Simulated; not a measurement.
# How volume shifts the phonons of Sr₃SnO

Sr₃SnO, cubic, space group Pm3̄m (No. 221); a = 5.092 Å. Phonons computed with PBEsol in the unnamed code at this volume V and at 0.97 and 1.03 V.

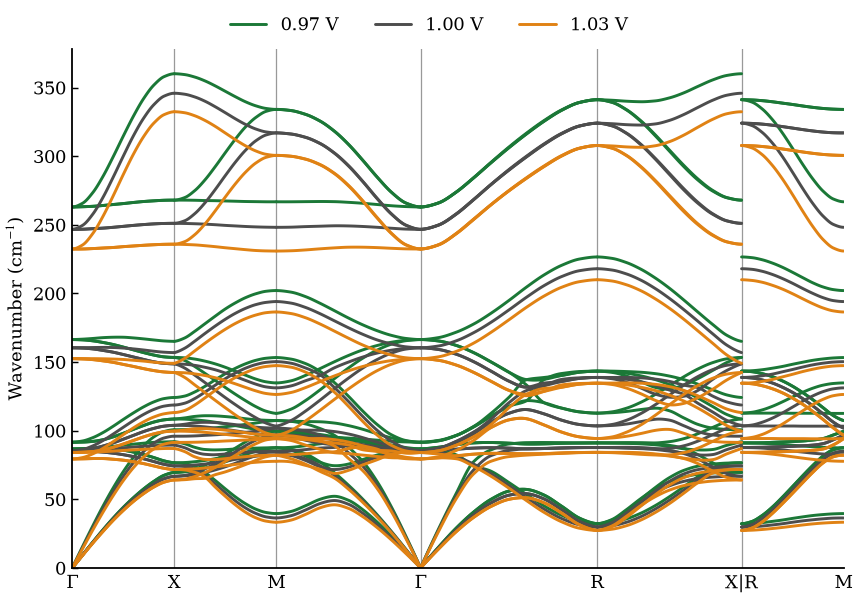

From 97 to 103 % of the volume the highest frequency goes from 360 cm⁻¹ to 332 cm⁻¹. Every branch softens as the crystal expands.

Wall times in the study that this comes from, which may hold more runs than are used here (unnamed code, PBEsol, Sr3SnO, 5 atoms, cutoff 420 eV), all on 4 threads of Arm Neoverse V2, shared host:

| run | k-mesh | q-mesh | runs | wall time |
| --- | --- | --- | --- | --- |
| SCF | 4×4×4 | – | 1 | 0.87 s |
| cell relaxation | 8×8×8 | – | 2 | 8.4 to 8.8 s each |
| DFPT phonons | 8×8×8 | – | 1 | 62 s |
| DFPT phonons | 8×8×8 | 2×2×2 | 3 | 4.5 to 4.7 min each |
| SCF | 8×8×8 | – | 2 | 2.2 to 2.6 s each |
